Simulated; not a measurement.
# Zn (P6_3/mmc, 2 atoms in the cell): phonons and vibrational spectra, part 2 of 2

Task: relax Zn (P6_3/mmc, 2 atoms in the cell), then find its harmonic phonons.

DFT PBEsol, scalar-relativistic, plane waves, PAW; PAW set soft_1.

So far. Step 3 (Tight relaxation): The forces vanish by symmetry and the pressure is 0.000 GPa, within the tolerances set. The cell now holds 14.24 Å³/atom. The relaxed cell has a = 2.596, c = 4.880 Å (conventional setting).

The database entry behind the starting cell differs from later determinations by our own check (about 0.3 % long), so it need not match the best structure at ambient conditions.

### 4. Modes at Γ

The zone centre comes first: it holds the modes that light can see, as far as symmetry allows. No field response is asked, since the mesh shows no gap.

File input.yaml:

```yaml
crystal:
  lattice:
    - [2.5958668056, 0.0, 0.0]
    - [-1.2979334028, 2.2480865985, 0.0]
    - [0.0, 0.0, 4.8795811176]
  atoms:
    - { symbol: Zn, position: [0.3333333333, 0.6666666667, 0.25] }
    - { symbol: Zn, position: [0.6666666667, 0.3333333333, 0.75] }
kpoints:
  mp_grid: { grid: [24, 24, 10] }
hamiltonian:
  xc: pbesol
  pseudopotentials: { kind: paw, paw: { folder: soft_1 }, xc_functional: pbe }
scf:
  occupations: { method: methfessel_paxton, width: 0.2 }
output:
  eigenvalues: true
phonons:
  method: dfpt
```

Command:

```sh
> dft run input.yaml --threads 8 --pin off --max-ram 15360MiB --backend cpu --events-out ev --progress --plain --runs-dir out
```

Numbers of over 12 decimals in the logs are rounded to 6 here.

Output:

```text
zone centre: on kpoints.mp_grid the ground state, and the responses unless they are solved on pairs of k-points, stand on 942 of the mesh's 5760 k-points, reduced under 4 symmetry operations, with k and −k counted as one. Each operation leaves every solved displacement unchanged or reverses it
[...]
Crystal: 2 atoms, lattice volume = 28.476 Å³
Basis set: ecut = 420 eV, 563 PW (Γ), exchange–correlation on 36×36×72 points (8 copies of the dense FFT grid, shifted against one another)
Bands: 16, of which v1, the nominal top of the filled ones, is band 12 counted from 1 (11 counted from 0)
Symmetry: 24 space group operations
k-points: 942 of 5760 (irreducible under 4 space group operations, time reversal used)
[...]
SCF iter   1: F=—  HF=-6562.122879 eV  |F-HF|=—  |Δ(HF+E_count)|=         —  Δρ=6.93e-2  dr2=1.02e0  ethr=3.10e-3  ⟨swp⟩=5.7  Hψ=89053  notcnv=0
[...]
SCF iter   8: F=-6561.815518 eV  HF=-6561.815518 eV  |F-HF|=0.00e0  |Δ(HF+E_count)|=  6.09e-11  S|Δr|=    0.00e0  Δρ=1.36e-7  dr2=1.77e-12  ethr=1.00e-12  ⟨swp⟩=5.5  Hψ=90826  notcnv=0
SCF 1 converged in 8 iterations: F = -6561.815518 eV  dr2 = 1.77e-12
[...]
DFPT response loops at Γ: preconditioner auto → Kerker (q_TF=auto, 2.652 Å⁻¹) (partly filled bands, converged f_vac=0.000); β = 1.00, the filter's whole step (`scf.mixing.beta` (0.50) is not read by the response loops under this deck's `scf.mixing.preconditioner`; to damp them name `kerker` or `kerker_dos`, under which they read `scf.mixing.beta`, and type it under 1.00, their step now; both keys bind the ground state too); Broyden in place of MSR1
SCF converged after 8 iterations
[...]
Free energy (F): -6561.815518 eV
[...]
Internal energy: -6561.816060 eV  (E = F + TS)
E sigma→0 (E₀):  -6561.815654 eV
Entropy (-TS):   0.000543 eV (0.271 meV/atom)
Fermi energy:    11.764631 eV
[...]
--- Band table (eV; the first three rows and the last of 942) ---
  k-point 0: bands = [... 8 lower, 4.4659, 4.6889, 4.6889, 7.7785, 8.7167, 25.5003, 29.2303, 30.2897]
  k-point 1: bands = [... 8 lower, 4.4734, 4.6850, 4.6850, 6.9259, 9.7079, 24.3708, 30.3530, 30.3530]
  k-point 2: bands = [... 8 lower, 4.4943, 4.6733, 4.6733, 5.8821, 11.1751, 22.3900, 30.5402, 30.5402]
  k-point 941: bands = [... 8 lower, 4.7445, 4.7445, 9.0160, 9.0160, 16.6609, 16.6609, 16.9036, 16.9036]
--- Phonons (Γ-DFPT): 2 representative perturbations + reference, on 942 of 5760 k-points (Σ response iterations 7) ---
  k mesh reduced under 4 symmetry operations, with k and −k counted as one. Each operation leaves every solved displacement unchanged or reverses it
  ASR residual: 1.618e-5 → 0.000e0 eV/Å²; symmetrization residual: 2.631e-13 eV/Å²
  ASR residual per site (eV/Å²): 1.62e-5 1.62e-5
  Γ frequencies (cm⁻¹): 0.00 0.00 0.00 74.03 74.03 147.39
  non-analytic LO–TO correction: not included (Born effective charges unavailable; polar crystals: no LO–TO splitting at Γ)
```

Wall time 31 s (8 threads of Intel Xeon at 2.70GHz, shared host); peak memory 1.8 GiB; 2.6 min of CPU time.

This step gave:

```yaml
sum_rule_residual_before_enforcement: 1.62e-5 eV/Å²
point_group: 6/mmm
highest_optical_mode_at_the_zone_centre_no_lo_to_term: 147.4 cm⁻¹
lowest_optical_zone_centre_mode: 74.03 cm⁻¹
```

Patterns of degenerate modes are one choice out of their space. Modes at Γ:

```
mode  frequency (cm⁻¹)  symmetry
   1               0.0  acoustic
   2               0.0  acoustic
   3               0.0  acoustic
   4              74.0       E2g
   5              74.0       E2g
   6             147.4       B1g
```

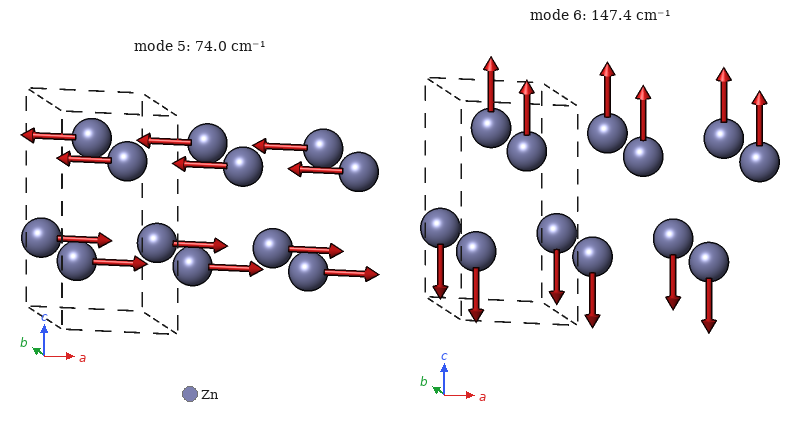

Displacement patterns of modes 5 and 6 at Γ; arrows are exaggerated. 3×2×1 cells are drawn.

Before it was imposed, the acoustic sum rule was missed by 1.6e-5 eV/Å². Small misses are needed for a sound result but don't prove that mesh and cutoff are converged. The lowest optical mode is real, 74.0 cm⁻¹.

### 5. Response at finite wavevector

Stability and thermal properties need the whole zone. Linear response on a 6×6×2 q mesh gives force constants as far as a supercell of that size would.

Edit input.yaml of step 4 so:

```diff
@@ -19 +19,9 @@
   method: dfpt
+  qmesh: [6, 6, 2]
+  temperatures: { t_max: 1000, t_step: 50 }
+  qpath:
+    path:
+      - [[0.0, 0.0, 0.0], [0.5, 0.0, 0.0], [0.33333333, 0.33333333, 0.0], [0.0, 0.0, 0.0], [0.0, 0.0, 0.5], [0.5, 0.0, 0.5], [0.33333333, 0.33333333, 0.5], [0.0, 0.0, 0.5]]
+      - [[0.5, 0.0, 0.5], [0.5, 0.0, 0.0]]
+      - [[0.33333333, 0.33333333, 0.5], [0.33333333, 0.33333333, 0.0]]
+    npoints: 10
```

Output:

```text
[...]
Crystal: 2 atoms, lattice volume = 28.476 Å³
Basis set: ecut = 420 eV, 563 PW (Γ), exchange–correlation on 36×36×72 points (8 copies of the dense FFT grid, shifted against one another)
Bands: 16, of which v1, the nominal top of the filled ones, is band 12 counted from 1 (11 counted from 0)
Symmetry: 24 space group operations
k-points: 366 of 5760
[...]
SCF iter   1: F=—  HF=-6562.122886 eV  |F-HF|=—  |Δ(HF+E_count)|=         —  Δρ=6.93e-2  dr2=1.02e0  ethr=3.10e-3  ⟨swp⟩=5.7  Hψ=34493  notcnv=0
[...]
SCF iter   8: F=-6561.815518 eV  HF=-6561.815518 eV  |F-HF|=0.00e0  |Δ(HF+E_count)|=  6.73e-11  S|Δr|=    0.00e0  Δρ=1.34e-7  dr2=1.78e-12  ethr=1.00e-12  ⟨swp⟩=5.5  Hψ=35400  notcnv=0
SCF 1 converged in 8 iterations: F = -6561.815518 eV  dr2 = 1.78e-12
[...]
NSCF: frozen V_eff on 366 k-points
[...]
DFPT response loops at q = (0, 0, 0) (fractional): preconditioner auto → Kerker (q_TF=auto, 2.652 Å⁻¹) (partly filled bands, converged f_vac=0.000); β = 1.00, the filter's whole step (`scf.mixing.beta` (0.50) is not read by the response loops under this deck's `scf.mixing.preconditioner`; to damp them name `kerker` or `kerker_dos`, under which they read `scf.mixing.beta`, and type it under 1.00, their step now; both keys bind the ground state too); Broyden in place of MSR1
[...]
SCF converged after 8 iterations
[...]
Free energy (F): -6561.815518 eV
[...]
Internal energy: -6561.816060 eV  (E = F + TS)
E sigma→0 (E₀):  -6561.815654 eV
Entropy (-TS):   0.000543 eV (0.271 meV/atom)
Fermi energy:    11.764631 eV
[...]
--- Band table (eV; the first three rows and the last of 366) ---
  k-point 0: bands = [... 8 lower, 4.4659, 4.6889, 4.6889, 7.7785, 8.7167, 25.5003, 29.2303, 30.2897]
  k-point 1: bands = [... 8 lower, 4.4734, 4.6850, 4.6850, 6.9259, 9.7079, 24.3708, 30.3530, 30.3530]
  k-point 2: bands = [... 8 lower, 4.4943, 4.6733, 4.6733, 5.8821, 11.1751, 22.3900, 30.5402, 30.5402]
  k-point 365: bands = [... 8 lower, 4.6728, 4.6728, 12.8180, 12.8180, 13.6969, 13.6969, 14.3145, 14.3145]
--- Phonons (Γ-DFPT): 2 representative perturbations + reference (Σ response iterations 7) ---
  ASR residual: 2.248e-5 → 0.000e0 eV/Å²; symmetrization residual: 5.487e-13 eV/Å²
  ASR residual per site (eV/Å²): 2.25e-5 2.25e-5
  Γ frequencies (cm⁻¹): 0.00 0.00 0.00 74.03 74.03 147.39
--- Phonons (arbitrary-q DFPT): 14 irreducible q on the 6×6×2 mesh ---
  q = [0.0000, 0.0000, 0.0000] (star 1, of the zone-centre solve; hermiticity 1.29e-14, symmetrization 2.10e-13): -0.00 0.00 0.00 74.03 74.03 147.39
  q = [0.0000, 0.0000, -0.5000] (star 1, 2 solved perturbations in 1308 linear systems a pass and spin channel, the states on 942 of 5760 k-point pairs; hermiticity 5.75e-12, symmetrization 2.87e-12): 58.83 58.83 58.83 58.83 98.08 98.08
  q = [0.0000, 0.1667, 0.0000] (star 6, 3 solved perturbations on 1800 of 5760 k-point pairs; hermiticity 1.53e-6, symmetrization 3.86e-13): 37.40 67.88 88.68 114.17 125.65 133.27
[...]
sum rule: each row above includes the acoustic sum rule's correction from the zone centre's row sums; it moved no ω² by more than (0.31 cm⁻¹)²
  mesh force constants: q→R imaginary residual 1.18e-16; ASR residual 2.248e-5 → 0.000e0 eV/Å²; symmetrization residual 6.217e-15 eV/Å²
  interpolated dispersion: 93 rows × 6 modes
  density of states and harmonic sums: on the 30×30×14 q-mesh, interpolated from the force constants of a 6×6×2 supercell (no non-analytic term)
  largest difference from the sums on the solved wave vectors: F 1.15e-2 eV, S 1.50e-5 and C_V 3.57e-6 eV/K
  zero-point energy: 0.046792 eV/cell   skipped modes (ω ≤ 0): 3   left out of the sums: 3.97e-5 of the cell's modes: C_V's classical limit lies that fraction below 3 k_B per atom; for a crystal, a wire or a layer, F and S can be off by more, and a phonons.interpolated_qmesh denser along its periods is the remedy for the sampling
```

Wall time 9.7 min (8 threads); peak memory 4.9 GiB; 62 min of CPU time.

Numbers from this step:

* sum-rule residual before enforcement: 2.25e-5 eV/Å²
* lowest frequency on the path: 0 cm⁻¹
* highest frequency on the path or at a solved wavevector: 228.4 cm⁻¹
* mean frequency: 125.8 cm⁻¹
* Debye temperature (second moment): 255 K
* logarithmic mean frequency: 113 cm⁻¹
* lowest mode on the q mesh (acoustic modes at Γ apart): 37.4 cm⁻¹
* zero-point energy per atom: 23.4 meV
* heat capacity at 300 K: 24.07 J/(mol atoms K)
* vibrational entropy at 300 K: 40.66 J/(mol atoms K)

Frequencies (cm⁻¹) solved at each irreducible wavevector; negative means imaginary. Frequencies by wavevector, by row:

```
q in reciprocal lattice units  star  mode 1  mode 2  mode 3  mode 4  mode 5  mode 6
                        0 0 0     1       0       0       0      74      74   147.4
                     0 0 -0.5     1    58.8    58.8    58.8    58.8    98.1    98.1
                   0 0.1667 0     6    37.4    67.9    88.7   114.2   125.7   133.3
                0 0.1667 -0.5     6    74.9    74.9    75.1    75.1   133.7   133.7
                   0 0.3333 0     6    50.2    99.6   110.7   117.2   191.9   200.1
                0 0.3333 -0.5     6    74.3    74.3   111.1   111.1   199.1   199.1
                     0 -0.5 0     3    64.5    77.7   126.4   130.3   219.2   228.3
                  0 -0.5 -0.5     3    67.2    67.2   126.2   126.2   225.9   225.9
              0.1667 0.1667 0     6    43.6    96.5   107.7     115   176.9   179.7
           0.1667 0.1667 -0.5     6    81.2    81.2   109.2   109.2   181.9   181.9
              0.1667 0.3333 0    12    51.4    74.9   134.8   148.7   205.8   214.6
           0.1667 0.3333 -0.5    12      72      72   143.2   143.2   211.9   211.9
              0.3333 0.3333 0     2    50.4    50.4   175.7   184.7   184.7   195.2
           0.3333 0.3333 -0.5     2    68.8    68.8   186.8   186.8   188.1   188.1
```

Interpolated from a 6×6×2 q mesh. The phonon branches at the labelled points (cm⁻¹):

```
    point  branch 1  branch 2  branch 3  branch 4  branch 5  branch 6
        Γ         0         0         0        74        74       147
        M        64        78       126       130       219       228
        K        50        50       176       185       185       195
        Γ         0         0         0        74        74       147
        A        59        59        59        59        98        98
        L        67        67       126       126       226       226
        H        69        69       187       187       188       188
        A        59        59        59        59        98        98
jump to L        67        67       126       126       226       226
        M        64        78       126       130       219       228
jump to H        69        69       187       187       188       188
        K        50        50       176       185       185       195
```

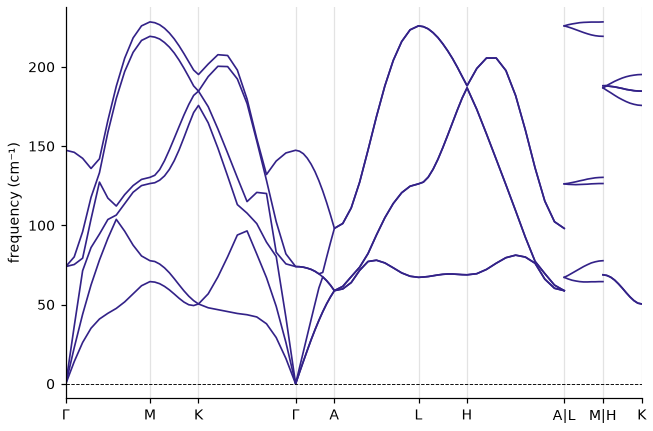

Phonon branches along the path.

The phonon density of states has structure finer than the step of the table below, so its rows give means over 10 cm⁻¹, whole bins alone (the curve runs from 1 to 229 cm⁻¹). Peaks (cm⁻¹: height): 69.0: 0.0692, 107.0: 0.0352, 127.0: 0.0501, 207.0: 0.0561.

Tetrahedra on a 30×30×14 mesh, mean over bins of 2 cm-1. Interpolated from a 6×6×2 q mesh. The phonon density of states by wavenumber; means over each step:

```
wavenumber (cm⁻¹)  phonon density of states (1/cm⁻¹/cell)
               10                                  2.1e-4
               20                                 0.00101
               30                                 0.00278
               40                                 0.00860
               50                                  0.0286
               60                                  0.0453
               70                                  0.0597
               80                                  0.0441
               90                                  0.0333
              100                                  0.0287
              110                                  0.0305
              120                                  0.0366
              130                                  0.0421
              140                                  0.0319
              150                                  0.0224
              160                                  0.0190
              170                                  0.0166
              180                                  0.0143
              190                                  0.0173
              200                                  0.0379
              210                                  0.0474
              220                                  0.0278
```

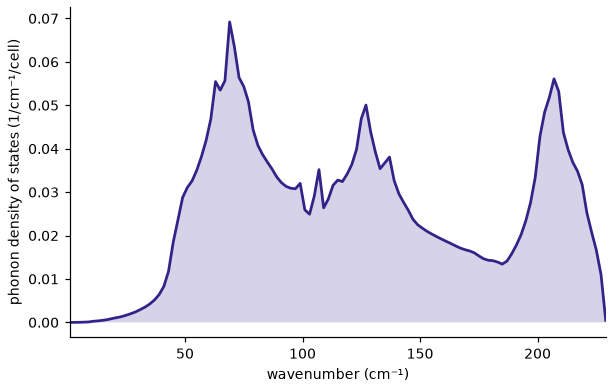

Phonon density of states, plotted against wavenumber.

Second derivatives of the energy by pair, one row for each kind of neighbour of each atom listed. Each entry sums the pair over the periodic images of the supercell that the q mesh stands for, and in a polar crystal it holds the long-range dipole part too. Force constants by pair, by row:

```
atom  neighbour  distance (Å)  third of the trace (eV/Å²)  along the pair's line (eV/Å²)
 Zn1     itself             0                        4.54                              –
 Zn1         Zn         2.596                     -0.5274                          -1.94
 Zn1         Zn         2.863                       -0.13                        -0.6184
 Zn1         Zn         3.865                      -0.051                        -0.1944
 Zn1         Zn         4.496                     -0.0321                        -0.1012
 Zn1         Zn         4.656                     -0.0114                        -0.0231
 Zn1         Zn          4.88                     -0.0405                        -0.1327
 Zn1         Zn         5.192                      0.0134                         0.0623
 Zn1         Zn         5.527                      0.0163                         0.0347
 Zn2     itself             0                        4.54                              –
 Zn2         Zn         2.596                     -0.5274                          -1.94
 Zn2         Zn         2.863                       -0.13                        -0.6184
 Zn2         Zn         3.865                      -0.051                        -0.1944
 Zn2         Zn         4.496                     -0.0321                        -0.1012
 Zn2         Zn         4.656                     -0.0114                        -0.0231
 Zn2         Zn          4.88                     -0.0405                        -0.1327
 Zn2         Zn         5.192                      0.0134                         0.0623
 Zn2         Zn         5.527                      0.0163                         0.0347
```

Harmonic thermodynamic functions per atom, from the density of states. Interpolated from a 6×6×2 q mesh. Thermodynamic functions, by row:

```
T (K)  F_vib (meV/atom)  S (J/mol-atom/K)  C_V (J/mol-atom/K)
    0              23.4                 0                   0
   50             22.43             5.969               10.74
  100             16.58             16.34               18.79
  200             -8.62             31.08               23.06
  300             -46.1             40.66               24.07
  400            -92.02             47.64               24.45
  500            -144.3             53.12               24.62
  600            -201.8             57.62               24.72
  700            -263.5             61.43               24.78
  800              -329             64.75               24.82
  900            -397.6             67.67               24.84
 1000            -469.1             70.29               24.86
```

Harmonic mean-square displacement, third of the trace. Interpolated from a 6×6×2 q mesh. Mean square displacements, by row:

```
T (K)  Zn1 U_eq (Å²)  Zn2 U_eq (Å²)
    0        0.00257        0.00257
  100        0.00519        0.00519
  300        0.01403        0.01403
  600        0.02775        0.02775
```

Symmetry leaves 14 wavevectors to solve. The lowest mode among them, the acoustic zeros apart, lies at q = (0, 0.167, 0) and is real, 37.4 cm⁻¹.

### 6. What came out

```
space group after relaxation (within 0.01 Å)            : P6_3/mmc
volume per atom                                         : 14.2 Å³
electronic character                                    : no gap on this mesh
highest optical mode at the zone centre (no LO-TO term) : 147 cm⁻¹
lowest optical zone-centre mode                         : 74.0 cm⁻¹
lowest mode on the q mesh (acoustic modes at Γ apart)   : 37.4 cm⁻¹
highest frequency on the path or at a solved wavevector : 228 cm⁻¹
zero-point energy per atom                              : 23.4 meV
heat capacity at 300 K                                  : 24.1 J/(mol atoms K)
vibrational entropy at 300 K                            : 40.7 J/(mol atoms K)
Debye temperature (second moment)                       : 255 K
imaginary modes on the 6×6×2 q mesh                     : none
```

In words: The structure is a minimum as far as tested: no mode is imaginary at the 14 irreducible wavevectors of the 6×6×2 mesh, and the softest away from the acoustic zeros lies at 37 cm⁻¹. The optical modes at Γ span 74 to 147 cm⁻¹. With no gap, or one that is small against the smearing, the frequencies hang on the k mesh and the smearing, most of all near Kohn anomalies. The PAW files were made for PBE and serve the other functionals too. These are harmonic frequencies at zero temperature: anharmonic shifts, linewidths and thermal expansion are left out.

[Logs are printed without paths, hosts, clocks, repeated set-up lines and the standing remarks that a program may print on its own settings, such as how far it seeks lower states.]

[Hosts, paths, dates, database ids (printed as entryN), source tags and the programs' standing remarks are cut or masked in the printed files.]
